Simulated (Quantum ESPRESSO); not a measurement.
Workfunction calculation of Pt₄Au₃ (part 1 of 2)

- system: Pt₄Au₃ (slab, 7 atoms in the cell)
- method: Kohn-Sham DFT of a periodic cell, PBE, PseudoDojo 0.4.1 SR PBE standard, no spin polarisation (Quantum ESPRESSO 7.5)

The structure derives from a Materials Project entry.

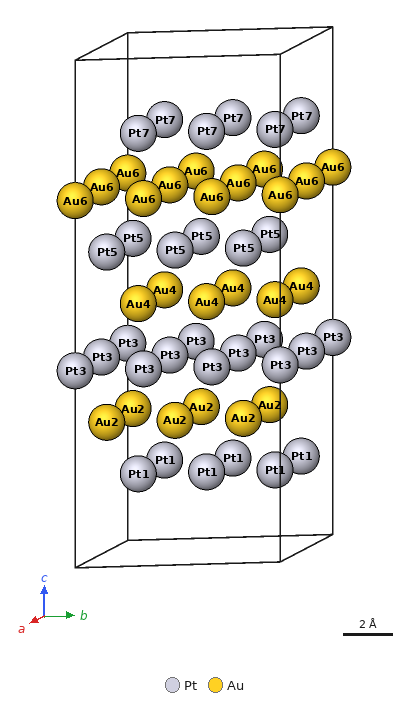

*The input geometry (spheres-only view of the 2 × 3 repeat of the cell, with the vacuum cut short, seen slightly off an axis; atoms are numbered from 1 in the order of the input).*

### Input
```
&CONTROL
  calculation = 'scf'
  prefix = 'pwscf'
  outdir = './tmp'
  pseudo_dir = './pseudo'
  tprnfor = .true.
  disk_io = 'low'
/
&SYSTEM
  ibrav = 0
  celldm(1) = 8
  nat = 7
  ntyp = 2
  ecutwfc = 84
  nbnd = 82
  occupations = 'smearing'
  smearing = 'fd'
  degauss = 0.00367493
/
&ELECTRONS
  conv_thr = 7d-09
  electron_maxstep = 150
  mixing_beta = 0.3
  mixing_mode = 'local-TF'
/
ATOMIC_SPECIES
Pt   195.0840 Pt.upf
Au   196.9666 Au.upf
CELL_PARAMETERS alat
  0.6659620746881  -0.0000000000000   0.0000000000000
 -0.3329810373429   0.5767400746362   0.0000000000000
  0.0000000000000   0.0000000000000   6.9117246007650
ATOMIC_POSITIONS crystal
Pt     0.3333333333    0.6666666667    0.2563207223
Au     0.6666666667    0.3333333333    0.3375471482
Pt     0.0000000000    0.0000000000    0.4187735741
Au     0.3333333333    0.6666666667    0.5000000000
Pt     0.6666666667    0.3333333333    0.5812264259
Au     0.0000000000    0.0000000000    0.6624528518
Pt     0.3333333333    0.6666666667    0.7436792777
K_POINTS automatic
11 11 1 0 0 0
```

### File pp_density.in
```
&INPUTPP
  prefix = 'pwscf'
  outdir = './tmp'
  filplot = 'density.dat'
  plot_num = 0
/
&PLOT
  nfile = 1
  filepp(1) = 'density.dat'
  iflag = 3
  output_format = 6
  fileout = 'density.cube'
/
```

### File pp_potential.in
```
&INPUTPP
  prefix = 'pwscf'
  outdir = './tmp'
  filplot = 'potential.dat'
  plot_num = 11
/
&PLOT
  nfile = 1
  filepp(1) = 'potential.dat'
  iflag = 3
  output_format = 6
  fileout = 'potential.cube'
/
```

### File pp_elf.in
```
&INPUTPP
  prefix = 'pwscf'
  outdir = './tmp'
  filplot = 'elf.dat'
  plot_num = 8
/
&PLOT
  nfile = 1
  filepp(1) = 'elf.dat'
  iflag = 3
  output_format = 6
  fileout = 'elf.cube'
/
```

Machine: 2 threads of Arm Neoverse V2, 24 GiB of memory available, shared host.

Command:
```bash
OMP_NUM_THREADS=1 mpirun -n 2 pw.x -nk 2 -in pw.in > pw.out
OMP_NUM_THREADS=1 mpirun -n 1 pp.x -in pp_density.in > pp_density.out
OMP_NUM_THREADS=1 mpirun -n 1 pp.x -in pp_potential.in > pp_potential.out
OMP_NUM_THREADS=1 mpirun -n 1 pp.x -in pp_elf.in > pp_elf.out
```

### What the program printed
```
This program is part of the open-source Quantum ESPRESSO suite
     for quantum simulation of materials; please cite
         "P. Giannozzi et al., J. Phys.:Condens. Matter 21 395502 (2009);
         "P. Giannozzi et al., J. Phys.:Condens. Matter 29 465901 (2017);
         "P. Giannozzi et al., J. Chem. Phys. 152 154105 (2020);
          URL
     in publications or presentations arising from this work. More details at

     Message from routine setup:
     using ibrav=0 with symmetry is DISCOURAGED, use correct ibrav instead

     K-points division:     npool     =       2
     Subspace diagonalization in iterative solution of the eigenvalue problem:
     a serial algorithm will be used

     G-vector sticks info
     --------------------
     sticks:   dense  smooth     PW     G-vecs:    dense   smooth      PW
     Sum         661     661    199               141383   141383   22537

     Using Slab Decomposition

     bravais-lattice index     =            0
     lattice parameter (alat)  =       8.0000  a.u.
     unit-cell volume          =    1359.2083 (a.u.)^3
     number of atoms/cell      =            7
     number of atomic types    =            2
     number of electrons       =       129.00
     number of Kohn-Sham states=           82
     kinetic-energy cutoff     =      84.0000  Ry
     charge density cutoff     =     336.0000  Ry
     scf convergence threshold =      7.0E-09
     mixing beta               =       0.3000
     number of iterations used =            8  local-TF  mixing
     Exchange-correlation= PBE
                           (   1   4   3   4   0   0   0)

     celldm(1)=   8.000000  celldm(2)=   0.000000  celldm(3)=   0.000000
     celldm(4)=   0.000000  celldm(5)=   0.000000  celldm(6)=   0.000000

     crystal axes: (cart. coord. in units of alat)
               a(1) = (   0.665962  -0.000000   0.000000 )
               a(2) = (  -0.332981   0.576740   0.000000 )
               a(3) = (   0.000000   0.000000   6.911725 )

     reciprocal axes: (cart. coord. in units 2 pi/alat)
               b(1) = (  1.501587  0.866942 -0.000000 )
               b(2) = (  0.000000  1.733883 -0.000000 )
               b(3) = ( -0.000000 -0.000000  0.144682 )

     PseudoPot. # 1 for Pt read from file:
     Pt.upf
     Pseudo is Norm-conserving + core correction, Zval = 18.0
     Generated using ONCVPSP code by D. R. Hamann
     Using radial grid of 1374 points,  8 beta functions with:
                l(1) =   0
                l(2) =   0
                l(3) =   1
                l(4) =   1
                l(5) =   2
                l(6) =   2
                l(7) =   3
                l(8) =   3

     PseudoPot. # 2 for Au read from file:
     Au.upf
     Pseudo is Norm-conserving + core correction, Zval = 19.0
     Generated using ONCVPSP code by D. R. Hamann
     Using radial grid of 1356 points,  7 beta functions with:
                l(1) =   0
                l(2) =   0
                l(3) =   1
                l(4) =   1
                l(5) =   2
                l(6) =   2
                l(7) =   3

     atomic species   valence    mass     pseudopotential
     Pt               18.00   195.08400     Pt( 1.00)
     Au               19.00   196.96660     Au( 1.00)

     12 Sym. Ops., with inversion, found ( 6 have fractional translation)

   Cartesian axes

     site n.     atom                  positions (alat units)
         1        Pt     tau(   1) = (  -0.0000000   0.3844934   1.7716182  )
         2        Au     tau(   2) = (   0.3329810   0.1922467   2.3330329  )
         3        Pt     tau(   3) = (   0.0000000   0.0000000   2.8944476  )
         4        Au     tau(   4) = (  -0.0000000   0.3844934   3.4558623  )
         5        Pt     tau(   5) = (   0.3329810   0.1922467   4.0172770  )
         6        Au     tau(   6) = (   0.0000000   0.0000000   4.5786917  )
         7        Pt     tau(   7) = (  -0.0000000   0.3844934   5.1401064  )

     number of k points=    16  Fermi-Dirac smearing, width (Ry)=  0.0037
                       cart. coord. in units 2pi/alat
        k(    1) = (   0.0000000   0.0000000   0.0000000), wk =   0.0165289
        k(    2) = (   0.0000000   0.1576258   0.0000000), wk =   0.0991736
        k(    3) = (   0.0000000   0.3152515   0.0000000), wk =   0.0991736
        k(    4) = (   0.0000000   0.4728773   0.0000000), wk =   0.0991736
        k(    5) = (   0.0000000   0.6305030   0.0000000), wk =   0.0991736
        k(    6) = (   0.0000000   0.7881288   0.0000000), wk =   0.0991736
        k(    7) = (   0.1365079   0.2364386   0.0000000), wk =   0.0991736
        k(    8) = (   0.1365079   0.3940644   0.0000000), wk =   0.1983471
        k(    9) = (   0.1365079   0.5516901   0.0000000), wk =   0.1983471
        k(   10) = (   0.1365079   0.7093159   0.0000000), wk =   0.1983471
        k(   11) = (   0.1365079   0.8669417   0.0000000), wk =   0.0991736
        k(   12) = (   0.2730158   0.4728773   0.0000000), wk =   0.0991736
        k(   13) = (   0.2730158   0.6305030   0.0000000), wk =   0.1983471
        k(   14) = (   0.2730158   0.7881288   0.0000000), wk =   0.1983471
        k(   15) = (   0.4095237   0.7093159   0.0000000), wk =   0.0991736
        k(   16) = (   0.4095237   0.8669417   0.0000000), wk =   0.0991736

     Dense  grid:   141383 G-vectors     FFT dimensions: (  36,  36, 324)

     Initial potential from superposition of free atoms

     starting charge     128.9991, renormalised to     129.0000

     negative rho (up, down):  1.726E-05 0.000E+00
     Starting wfcs are   70 randomized atomic wfcs +   12 random wfcs

     Self-consistent Calculation

     iteration #  1     ecut=    84.00 Ry     beta= 0.30
     Davidson diagonalization with overlap
     ethr =  1.00E-02,  avg # of iterations =  7.1

     Threshold (ethr) on eigenvalues was too large:
     Diagonalizing with lowered threshold

     Davidson diagonalization with overlap
     ethr =  7.03E-04,  avg # of iterations =  1.1

     negative rho (up, down):  9.294E-04 0.000E+00

     total energy              =   -1933.89505192 Ry
     estimated scf accuracy    <       0.91455715 Ry

     iteration #  2     ecut=    84.00 Ry     beta= 0.30
     Davidson diagonalization with overlap
     ethr =  7.09E-04,  avg # of iterations =  1.0

     negative rho (up, down):  3.208E-03 0.000E+00

     total energy              =   -1933.82983063 Ry
     estimated scf accuracy    <       0.29715807 Ry

     iteration #  3     ecut=    84.00 Ry     beta= 0.30
     Davidson diagonalization with overlap
     ethr =  2.30E-04,  avg # of iterations =  2.8

     negative rho (up, down):  4.736E-03 0.000E+00

     total energy              =   -1933.82783813 Ry
     estimated scf accuracy    <       0.06992650 Ry

     iteration #  4     ecut=    84.00 Ry     beta= 0.30
     Davidson diagonalization with overlap
     ethr =  5.42E-05,  avg # of iterations =  3.9

     negative rho (up, down):  4.732E-03 0.000E+00

     total energy              =   -1933.83425895 Ry
     estimated scf accuracy    <       0.00871457 Ry

     iteration #  5     ecut=    84.00 Ry     beta= 0.30
     Davidson diagonalization with overlap
     ethr =  6.76E-06,  avg # of iterations =  5.2

     negative rho (up, down):  4.505E-03 0.000E+00

     total energy              =   -1933.83354264 Ry
     estimated scf accuracy    <       0.00325360 Ry

     iteration #  6     ecut=    84.00 Ry     beta= 0.30
     Davidson diagonalization with overlap
     ethr =  2.52E-06,  avg # of iterations =  5.7

     negative rho (up, down):  4.096E-03 0.000E+00

     total energy              =   -1933.83377015 Ry
     estimated scf accuracy    <       0.00069035 Ry

     iteration #  7     ecut=    84.00 Ry     beta= 0.30
     Davidson diagonalization with overlap
     ethr =  5.35E-07,  avg # of iterations =  2.5

     negative rho (up, down):  3.345E-03 0.000E+00

     total energy              =   -1933.83372822 Ry
     estimated scf accuracy    <       0.00013633 Ry

     iteration #  8     ecut=    84.00 Ry     beta= 0.30
     Davidson diagonalization with overlap
     ethr =  1.06E-07,  avg # of iterations =  6.0

     negative rho (up, down):  2.798E-03 0.000E+00

     total energy              =   -1933.83371180 Ry
     estimated scf accuracy    <       0.00036407 Ry

     iteration #  9     ecut=    84.00 Ry     beta= 0.30
     Davidson diagonalization with overlap
     ethr =  1.06E-07,  avg # of iterations =  4.2

     negative rho (up, down):  1.127E-03 0.000E+00

     total energy              =   -1933.83365887 Ry
     estimated scf accuracy    <       0.00008013 Ry

     iteration # 10     ecut=    84.00 Ry     beta= 0.30
     Davidson diagonalization with overlap
     ethr =  6.21E-08,  avg # of iterations =  7.8

     negative rho (up, down):  6.083E-04 0.000E+00

     total energy              =   -1933.83365481 Ry
     estimated scf accuracy    <       0.00002932 Ry

     iteration # 11     ecut=    84.00 Ry     beta= 0.30
     Davidson diagonalization with overlap
     ethr =  2.27E-08,  avg # of iterations =  2.9

     negative rho (up, down):  2.311E-04 0.000E+00

     total energy              =   -1933.83365100 Ry
     estimated scf accuracy    <       0.00001303 Ry

     iteration # 12     ecut=    84.00 Ry     beta= 0.30
     Davidson diagonalization with overlap
     ethr =  1.01E-08,  avg # of iterations =  4.9

     negative rho (up, down):  1.442E-04 0.000E+00

     total energy              =   -1933.83365032 Ry
     estimated scf accuracy    <       0.00000048 Ry

     iteration # 13     ecut=    84.00 Ry     beta= 0.30
     Davidson diagonalization with overlap
     ethr =  3.71E-10,  avg # of iterations =  1.9

     negative rho (up, down):  2.839E-05 0.000E+00

     total energy              =   -1933.83364939 Ry
     estimated scf accuracy    <       0.00000027 Ry

     iteration # 14     ecut=    84.00 Ry     beta= 0.30
     Davidson diagonalization with overlap
     ethr =  2.08E-10,  avg # of iterations =  4.6

     negative rho (up, down):  1.826E-05 0.000E+00

     total energy              =   -1933.83364935 Ry
     estimated scf accuracy    <       0.00000003 Ry

     iteration # 15     ecut=    84.00 Ry     beta= 0.30
     Davidson diagonalization with overlap
     ethr =  1.95E-11,  avg # of iterations =  1.2

     negative rho (up, down):  4.471E-07 0.000E+00

     total energy              =   -1933.83364925 Ry
     estimated scf accuracy    <       0.00000001 Ry

     iteration # 16     ecut=    84.00 Ry     beta= 0.30
     Davidson diagonalization with overlap
     ethr =  1.07E-11,  avg # of iterations =  3.6

     End of self-consistent calculation

          k = 0.0000 0.0000 0.0000 ( 17771 PWs)   bands (ev):

   -95.8424 -95.7181 -95.7181 -88.5142 -88.5142 -88.2616 -88.2616 -47.2152
   -47.0947 -47.0947 -47.0943 -47.0943 -46.9725 -46.9725 -46.9725 -46.9725
   -42.5677 -42.5677 -42.5677 -42.5677 -42.5544 -42.5518 -42.3909 -42.3909
   -42.3909 -42.3909 -42.1061 -42.1061   0.1483   0.6310   1.2020   2.2464
     2.5058   2.7503   2.7582   5.1618   5.2184   5.2184   5.3477   5.3477
     5.3649   5.3649   5.4854   5.5824   6.1371   6.1371   6.2280   6.3637
     6.3637   6.6520   6.6520   6.7990   6.7990   6.8178   7.1772   7.1772
     7.3944   7.3944   7.4558   7.4558   7.7905   8.7390   8.7390   8.9760
     8.9760   9.2662   9.2662   9.2980   9.2980   9.6110   9.9365  14.5394
    15.1811  15.2852  16.5692  16.9214  18.5592  19.1054  20.9307  21.7095
    23.6015  24.1351

          k = 0.0000 0.1576 0.0000 ( 17711 PWs)   bands (ev):

   -95.8415 -95.7172 -95.7172 -88.5128 -88.5128 -88.2602 -88.2602 -47.2130
   -47.1120 -47.0987 -47.0926 -47.0926 -46.9902 -46.9902 -46.9770 -46.9770
   -42.5917 -42.5917 -42.5737 -42.5736 -42.5513 -42.5490 -42.4148 -42.4148
   -42.3968 -42.3968 -42.1032 -42.1032   0.4239   0.9022   1.4717   2.5065
     2.7539   3.0027   3.0092   5.0506   5.0693   5.1922   5.2536   5.3957
     5.5269   5.5458   5.5463   5.6692   5.8742   5.9276   6.0376   6.2170
     6.4455   6.6043   6.6921   6.6923   6.7782   6.9890   7.0317   7.2326
     7.3111   7.4564   7.5388   7.5489   7.6979   8.5178   8.5435   8.7220
     8.9340   8.9583   9.2380   9.2746   9.5012  10.5167  11.0213  14.6144
    15.3635  15.4778  16.7752  17.0677  18.7693  19.2669  21.1581  21.8706
    23.8290  24.3516

          k = 0.0000 0.3153 0.0000 ( 17651 PWs)   bands (ev):

   -95.8390 -95.7148 -95.7148 -88.5091 -88.5091 -88.2565 -88.2565 -47.2071
   -47.1592 -47.1106 -47.0867 -47.0867 -47.0375 -47.0375 -46.9889 -46.9889
   -42.6558 -42.6556 -42.5896 -42.5895 -42.5432 -42.5415 -42.4785 -42.4785
   -42.4127 -42.4127 -42.0953 -42.0953   1.1891   1.6402   2.1823   3.1290
     3.3486   3.6089   3.6219   4.7056   4.8414   4.9237   5.0102   5.3137
     5.3626   5.5378   5.7337   5.8815   5.9460   6.0222   6.0552   6.3265
     6.3749   6.4841   6.5032   6.6182   6.6201   6.7101   7.1624   7.5056
     7.5332   7.6700   7.7568   7.8155   7.8792   8.0146   8.2205   8.6553
     8.9007   9.1686   9.2255   9.3852  10.3038  11.5579  12.6043  14.9101
    15.9030  16.0954  17.3730  17.5475  19.3706  19.7212  21.7274  22.2151
    23.4013  23.6325

          k = 0.0000 0.4729 0.0000 ( 17618 PWs)   bands (ev):

   -95.8358 -95.7116 -95.7116 -88.5043 -88.5043 -88.2517 -88.2517 -47.2207
   -47.1994 -47.1261 -47.0991 -47.0991 -47.0790 -47.0790 -47.0044 -47.0044
   -42.7391 -42.7387 -42.6104 -42.6103 -42.5614 -42.5614 -42.5326 -42.5316
   -42.4334 -42.4334 -42.0851 -42.0851   2.1773   2.5269   2.8889   3.4540
     3.6547   3.9191   3.9796   4.2847   4.6499   4.8769   5.0830   5.2201
     5.3101   5.4118   5.7555   5.9112   6.0996   6.3394   6.4747   6.5023
     6.6440   6.6915   6.7357   6.8147   6.8241   7.1184   7.1215   7.4518
     7.7023   8.1301   8.3277   8.4068   8.4885   8.5840   8.6361   8.7364
     8.8180   9.0942   9.1881   9.9207  11.0700  12.4197  14.2401  15.6414
    16.7876  17.1638  18.2026  18.4963  19.5891  20.1418  20.3338  20.7690
    21.0747  22.1347

          k = 0.0000 0.6305 0.0000 ( 17676 PWs)   bands (ev):
```

The Quantum ESPRESSO run behind this took 6.3 min of wall time on 2 MPI ranks of Arm Neoverse V2. The machine was shared with other jobs, which can slow a run.
